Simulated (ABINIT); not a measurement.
# Bands of MgS along high-symmetry lines

MgS in the cubic space group F4̄3m, with a = 5.666 Å. The plot shows bands calculated in ABINIT with the LDA functional (a plane-wave cutoff of 1034 eV). Dots are the computed points. Zero is the top of the valence band.

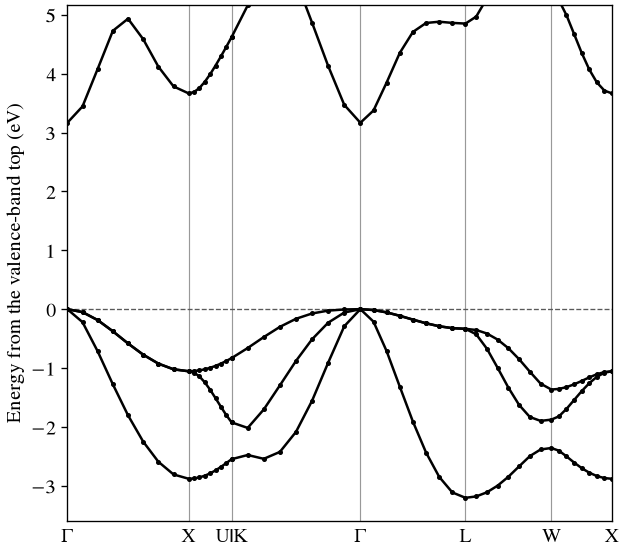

Both band edges lie at Γ on this path. The gap is 3.17 eV and direct on this path, to within 0.01 eV. The top valence bands (3 of them) reach down to −3.2 eV. LDA as a rule gives too small a gap, so the measured one is probably larger. MgS normally takes another structure (Fm3̄m).

Measured cost of this study's runs, whether or not they are used above (ABINIT, LDA, MgS, 2 atoms, cutoff 38 Ha), all on 1 thread of Arm Neoverse V2, shared host:

| run | k-mesh | wall time |
| --- | --- | --- |
| SCF | 6×6×6 | 18 s |
| bands | – | 28 s |

Each time is that of one step. Some steps read the files of earlier runs, which need not all be listed here.
